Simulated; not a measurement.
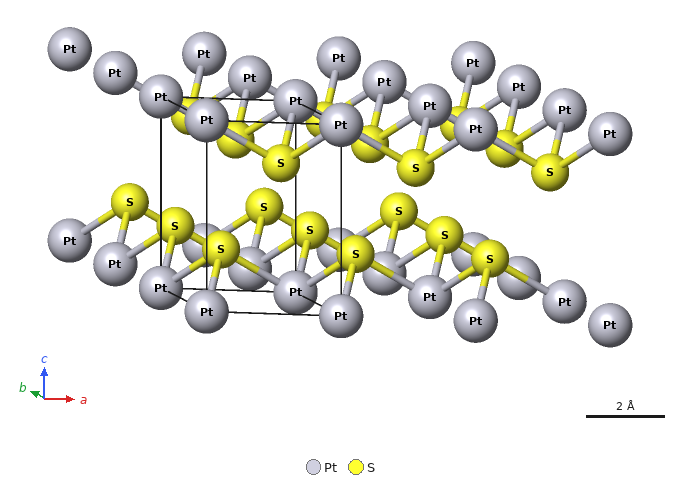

**Figure 1.** The structure (ball-and-stick view of the cell of the calculation, repeated 3 × 3 × 1, seen slightly off an axis).

**PtS2: single-point calculation**

The run: single-point calculation of PtS2 (P-3m1, 3 atoms in the cell). Method and program: DFT PBE, scalar-relativistic, plane waves, PAW, no spin polarisation.

The structure derives from an entry of the Crystallography Open Database. It belongs to a series of runs on one base structure; here: structure reported for this formula (P-3m1, No. 164). Figures and captions count atoms from 1; the log counts them from 0 in places.

### The program's output
```
Engine: dft, aarch64-unknown-linux-gnu
Pseudopotentials: kind: paw
Pseudopotential: Pt, paw, valence charge 18, recommended cutoff 420 eV (normal), Pt.paw
Pseudopotential: S, paw, valence charge 6, recommended cutoff 420 eV (normal), S.paw
Functional definition: PBE
  parameter kappa = 0.804
  parameter beta = 0.06672455060314922
  exchange = pbe_x(kappa = kappa, mu = beta*pi^2/3)
  correlation = pbe_c(beta = beta)
Crystal: 3 atoms, lattice volume = 54.783 Å³
Basis set: ecut = 420 eV, 1043 PW (Γ), exchange–correlation on 48×48×72 points (8 copies of the dense FFT grid, shifted against one another)
Bands: 19, of which v1, the nominal top of the filled ones, is band 15 counted from 1 (14 counted from 0)
Symmetry: 12 space group operations
Space group: P-3m1 (ITA 164), of the structure as read, at distance tolerance 3.8e-5 Å
k-points: 24 of 144
Non-local potential: Pt, projectors of the file, l = 0: 3, l = 1: 2, l = 2: 2, l = 3: 1
Non-local potential: S, projectors of the file, l = 0: 2, l = 1: 2, l = 2: 2
PAW form: soft (Blöchl's): semilocal exchange-correlation on the pseudo side does not see the compensation charge
PAW one-centre angular grid: Pt, 590 points (default); XC on 64 Gauss nodes
PAW one-centre angular grid: S, 110 points (default); XC on 64 Gauss nodes
Initial density: superposition of atomic densities (neutral atoms: chi_scale 0, normalization atom), corrected by the library's trained network
Initial wavefunctions: pseudopotential atomic-orbital guess
Functional: x = pbe(κ = 0.804, μ = 0.2195149727645171), c = pbe(β = 0.06672455060314922)
SCF iter   1: F=—  HF=-14328.156362 eV  |F-HF|=—  |Δ(HF+E_count)|=         —  Δρ=3.18e-3  dr2=2.63e-3  ethr=1.77e-3  ⟨swp⟩=5.1  Hψ=2210  notcnv=0
preconditioner: auto → Resta (q_TF=auto, 2.468 Å⁻¹)  ε∞=7.1  [insulator: Δε(μ)=0.577 eV  Ē_g=9.542 eV  σ=0.100 eV  W_gap=1.00  n_scr=20 (ndim 8)  ℏωp=23.5 eV  f_vac=0.011  D(μ)=0.00/eV (n_scr^D=0)  ε∞_Penn≈7.1]
SCF iter   2: F=—  HF=-14328.157197 eV  |F-HF|=—  |Δ(HF+E_count)|=   8.35e-4  Δρ=1.58e-3  dr2=8.90e-4  ethr=8.77e-6  ⟨swp⟩=2.9  Hψ=1003  notcnv=0
SCF iter   3: F=—  HF=-14328.157465 eV  |F-HF|=—  |Δ(HF+E_count)|=   2.67e-4  Δρ=6.43e-4  dr2=2.19e-4  ethr=2.97e-6  ⟨swp⟩=2.2  Hψ=647  notcnv=0
SCF iter   4: F=—  HF=-14328.157458 eV  |F-HF|=—  |Δ(HF+E_count)|=   6.45e-6  Δρ=1.43e-4  dr2=8.83e-6  ethr=7.31e-7  ⟨swp⟩=2.7  Hψ=741  notcnv=0
SCF iter   5: F=—  HF=-14328.157526 eV  |F-HF|=—  |Δ(HF+E_count)|=   6.81e-5  Δρ=4.28e-5  dr2=1.35e-6  ethr=2.94e-8  ⟨swp⟩=2.1  Hψ=674  notcnv=0
SCF iter   6: F=—  HF=-14328.157528 eV  |F-HF|=—  |Δ(HF+E_count)|=   1.33e-6  Δρ=1.26e-5  dr2=1.11e-7  ethr=4.50e-9  ⟨swp⟩=2.0  Hψ=709  notcnv=0
SCF iter   7: F=-14328.157528 eV  HF=-14328.157528 eV  |F-HF|=4.97e-9  |Δ(HF+E_count)|=   9.05e-8  Δρ=2.24e-6  dr2=2.53e-9  ethr=3.33e-10  ⟨swp⟩=4.8  Hψ=1762  notcnv=0
SCF 1 converged in 7 iterations: F = -14328.157528 eV  dr2 = 2.53e-9
  greatest PAW one-centre occupation: 1.000 electrons in one spin orbital (limit 2), on the Pt atom at site 0 (counted from 0), in its partial waves of l = 0
```

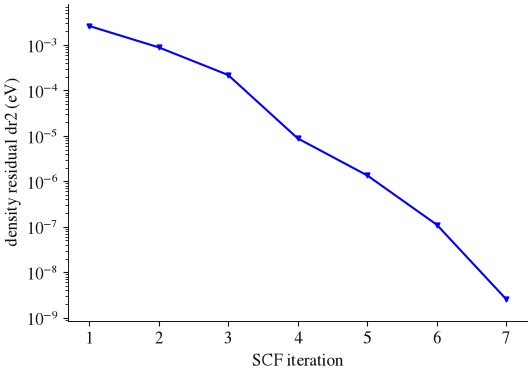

**Figure 2.** Convergence of the self-consistent field: density residual dr2 against the SCF iteration. The residual falls at every step.

```
SCF converged after 7 iterations
Free energy (F): -14328.157528 eV
Harris-Foulkes:  -14328.157528 eV  (|F-HF|=4.97e-9)
Internal energy: -14328.157527 eV  (E = F + TS)
E sigma→0 (E₀):  -14328.157527 eV
Entropy (-TS):   -0.000001 eV (-0.000 meV/atom)
Fermi energy:    11.368184 eV
--- Per-component energies (eV) ---
  E_band       = -313.890926
  E_kinetic    = 849.846974
  E_local      = -3002.172215  (includes V_loc(G=0)·N_el)
  E_nonlocal   = 255.427714
  E_hartree    = 1179.162765
  E_xc         = -455.896921
  E_vxc        = -477.651829  (∫ρ·V_xc dr)
  E_paw        = -10653.870063  (= ΣΔE_a)
  E_vpaw       = -297.666055  (= ΣTr[D̂ρ^β])
  E_aug_tail   = 0.000199  (compensation charges beyond the density's cutoff)
  E_ewald      = -2500.655980
  E_smearing   = -0.000001  (= −TS)
  E_closure    = -0.000000  (closes the sum)
  Σ components = -14328.157528   (vs F -14328.157528, Δ=0.00e0)
--- Forces (eV/Å), atoms counted from 1 ---
  atom   1  Pt    -0.00000000     0.00000000     0.00000000
  atom   2  S     -0.00000000    -0.00000000    -0.33361738
  atom   3  S      0.00000000     0.00000000     0.33361738
  max |Σ_I F_I| component: 2.31e-18 eV/Å
--- Stress (GPa, compression-positive) ---
        3.319968      -0.000000      -0.000000
       -0.000000       3.319968      -0.000000
        0.000000      -0.000000       0.572699
  P = ⅓ Tr σ = 2.4042 GPa (24.042 kbar)
--- Band table (eV; the first three rows and the last of 24) ---
  k-point 0: bands = ["-88.3661", "-42.5768", "-42.5768", "-42.5230", "-4.1752", "-1.3431", "4.0329", "4.6430", "4.6430", "7.2891", "7.2891", "8.8651", "9.9674", "9.9674", "11.1034", "12.8723", "12.8723", "15.5837", "16.3380"]
  k-point 1: bands = ["-88.3661", "-42.5768", "-42.5768", "-42.5230", "-3.9766", "-1.8065", "4.6597", "4.6597", "4.7274", "7.2754", "7.2754", "8.6865", "9.7999", "9.7999", "10.3673", "13.2024", "13.2024", "15.9825", "17.2424"]
  k-point 2: bands = ["-88.3661", "-42.5768", "-42.5768", "-42.5230", "-3.6863", "-2.3224", "4.6767", "4.6767", "5.5867", "7.2627", "7.2627", "8.2090", "9.6502", "9.6502", "9.8348", "13.5427", "13.5427", "16.5873", "18.0309"]
  k-point 23: bands = ["-88.3656", "-42.5921", "-42.5921", "-42.5199", "-2.0359", "-2.0359", "4.7808", "4.7808", "5.0167", "6.7334", "6.7334", "7.1381", "7.7320", "9.0538", "9.0538", "13.1283", "13.1283", "17.9334", "18.7436"]
```

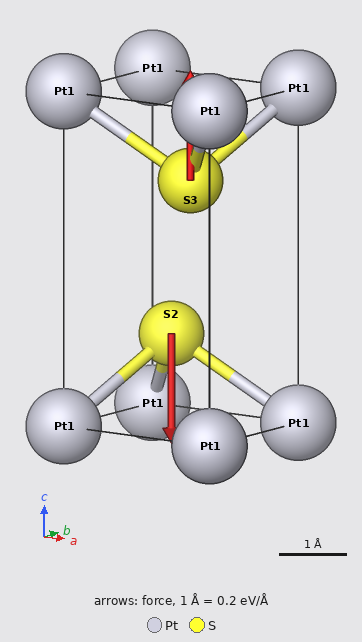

**Figure 3.** Forces on the atoms as red arrows (ball-and-stick view of the cell of the calculation, seen slightly off an axis; atoms are numbered from 1 in the order of the input). The largest act on S2, S3 (0.33 eV/Å). The geometry is not a stationary point of this energy.

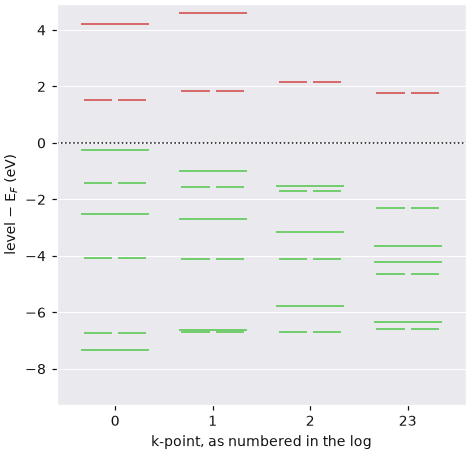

**Figure 4.** Kohn–Sham levels near the Fermi level (dotted) at the few k-points that the log prints; levels within 0.02 eV of each other stand side by side. Among these points the highest filled and lowest empty levels are 1.77 eV apart; the gap on the full mesh, 0.56 eV, has an edge at a point that isn't printed.

This output came from the following input.

### Input file
```yaml
crystal:
  lattice:
    - [3.5431994758, 0.0, 0.0]
    - [-1.7715997379, 3.0685007567, 0.0]
    - [0.0, 0.0, 5.0388]
  atoms:
    - { symbol: Pt, position: [0.0, 0.0, 0.0] }
    - { symbol: S, position: [0.3333333333, 0.6666666667, 0.25] }
    - { symbol: S, position: [0.6666666667, 0.3333333333, 0.75] }
basis:
  ecutwfc: 420
kpoints:
  mp_grid: { grid: [6, 6, 4] }
hamiltonian:
  xc: pbe
scf:
  occupations: { method: gaussian, width: 0.1 }
  lower_state_search: "off"
output:
  forces: true
  stress: true
  eigenvalues: true
```

Command:
```bash
dft run input.yaml --threads 1 --pin off --max-ram 2560MiB --backend cpu --events-out ev --progress --plain --runs-dir out
```

### Key numbers

| quantity | value |
| --- | --- |
| outcome | converged |
| space group (tolerance 0.01 Å) | P-3m1 (164) |
| electrons treated | 30 |
| free energy | −14328.1575 eV |
| Fermi energy | 11.368 eV |
| gap on the k-point mesh | 0.56 eV |
| pressure | 2.40 GPa |
| largest force (length of the vector) | 0.334 eV/Å |
| hardware | 1 thread of Arm Neoverse V2, 112 GiB of memory available, shared host |
| wall time | 1.5 s |
| peak memory | 0.29 GiB |

Spin–orbit coupling is left out, which matters for Pt.
